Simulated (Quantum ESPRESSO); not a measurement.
# Energy-loss spectra of NaCl at finite momentum, part 2 of 2

What would EELS show for NaCl at finite q? The cell comes from an older database entry, whose edges can differ from later determinations, mostly by under a per cent.

Quantum ESPRESSO 7.5; DFT, PBE, plane waves with norm-conserving potentials (PseudoDojo), scalar-relativistic, Liouville-Lanczos linear response at finite momentum transfer.

So far. Step 2 (Ground state): There is a gap, 5.15 eV on this mesh (points off the mesh can give less).

The database entry behind the starting cell differs from later determinations by our own check (an axis about 0.4 % short against later determinations), so it need not match the best structure at ambient conditions.

## 4. Loss function, TDDFT (continued)

|q| = 0.30 Å⁻¹. The momentum lies along (1.00, 0.00, 0.00); sum at mesh points, not converged in k. Loss function −Im 1/ε(q,E), q = 0.30 Å⁻¹ against energy loss; read off at these points:

```
energy loss (eV)  loss function −Im 1/ε(q,E), q = 0.30 Å⁻¹
             0.0                                         0
             5.0                                    0.0100
            10.0                                     0.298
            15.0                                     0.841
            17.5                                      1.16
            20.0                                     0.876
            25.0                                     0.468
            30.0                                     0.344
            35.0                                     0.170
            40.0                                     0.117
```

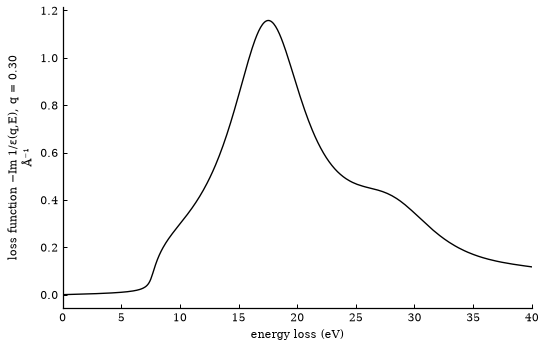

Loss function −Im 1/ε(q,E), q = 0.30 Å⁻¹, plotted against energy loss.

The loss function −Im 1/ε(q,E), q = 0.30 Å⁻¹ has its highest peak at 17.5 eV.

## 5. Loss function, RPA

Contents of eels.in:

```
&lr_input
  prefix = 'x'
  outdir = './tmp'
  restart = .false.
/
&lr_control
  calculator = 'lanczos'
  itermax = 300
  q1 = 0.18974
  q2 = 0.0
  q3 = 0.0
  approximation = 'RPA_with_CLFE'
  pseudo_hermitian = .true.
/
```

Contents of spectrum.in:

```
&lr_input
  prefix = 'x'
  outdir = './tmp'
  eels = .true.
  itermax0 = 300
  itermax = 20000
  extrapolation = 'osc'
  epsil = 0.02205
  units = 1
  start = 0.0
  end = 40
  increment = 0.08
/
```

On the command line:

```console
> mpirun -n 4 turbo_eels.x -nk 4 -in eels.in
> turbo_spectrum.x -in spectrum.in
```

Output:

```text
[banner, memory and clock lines left out]

     IMPORTANT: XC functional enforced from input :
     Exchange-correlation= PBE
                           (   1   4   3   4   0   0   0)
     Any further DFT definition will be discarded

     G-vector sticks info

     I. Timrov, N. Vast, R. Gebauer, and S. Baroni,
     Electron energy loss and inelastic x-ray scattering cross sections
     from time-dependent density-functional perturbation theory
     Phys. Rev. B 88, 064301 (2013); ibid. 91, 139901 (2015).

     I. Timrov, N. Vast, R. Gebauer, and S. Baroni,
[...]
Lanczos iteration:    299
     alpha(00000299)=  0.000000
     beta (00000299)= 46.456071
     gamma(00000299)= 46.456071
     z1=       1  0.000000000000000E+00  0.000000000000000E+00

     Lanczos iteration:    300
     alpha(00000300)=  0.000000
     beta (00000300)= 46.920808
     gamma(00000300)= 46.920808
     z1=       1 -0.442953347675365E-02  0.137584222258434E-13
     End of Lanczos iterations

     Finished linear response calculation...

                                        0.00s GPU  (     150 calls)
                                        0.00s GPU  (    2700 calls)

     US routines

     EELS routines
                                        0.00s GPU  (     150 calls)
```

Elapsed: 2.4 min, on 4 MPI ranks of Arm Neoverse V2, shared host; peak memory 0.18 GiB; 9.5 min of CPU time.

Read-outs, printed or worked out from the files:

* f-sum rule violated by: 59.38 %
* centre of weight of the strongest loss peak in the window: 17.91 eV

|q| = 0.30 Å⁻¹. The momentum lies along (1.00, 0.00, 0.00); sum at mesh points, not converged in k. The loss function −Im 1/ε(q,E), q = 0.30 Å⁻¹ by energy loss; read off at these points:

```
energy loss (eV)  loss function −Im 1/ε(q,E), q = 0.30 Å⁻¹
             0.0                                         0
             2.0                                   0.00264
             4.0                                   0.00628
             6.0                                    0.0141
             8.0                                     0.110
            10.0                                     0.300
            12.0                                     0.435
            14.0                                     0.627
            16.0                                     0.871
            17.7                                     0.974
            18.0                                     0.969
            20.0                                     0.803
            22.0                                     0.606
            24.0                                     0.498
            26.0                                     0.462
            28.0                                     0.445
            30.0                                     0.388
            32.0                                     0.301
            34.0                                     0.226
            36.0                                     0.177
            38.0                                     0.145
            40.0                                     0.121
```

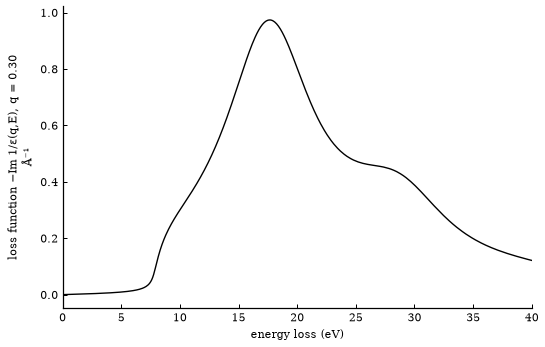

Loss function −Im 1/ε(q,E), q = 0.30 Å⁻¹ against energy loss.

The centre of weight of the strongest loss peak goes from 17.7 to 17.9 eV, at about the same cost.

## 6. Results

```yaml
centre_of_weight_of_the_strongest_loss_peak_in_the_window: 17.7 eV
centre_of_weight_of_the_strongest_loss_peak_in_the_window: 17.9 eV
```

**Reading.** The centre of weight of the loss peak moves in “loss function, RPA” (+1 %). At q = 0.30 Å⁻¹ the loss function has distinct maxima near 17.5 eV. Heights and fine structure depend on the k-mesh and the broadening typed, and on the length of the Lanczos chain. The window ends at 40 eV, and stronger loss can lie above it. Excitons are missing, and the PBE gap shifts the onset of loss.

[Machine, clock, banner and «Message from routine» lines are left out of the logs.]

[Logs are printed without paths, hosts, clocks, repeated set-up lines and the standing remarks that a program may print on its own settings, such as how far it seeks lower states.]

[Hosts, paths, dates, database ids (printed as entryN), source tags and the programs' standing remarks are cut or masked in the printed files.]
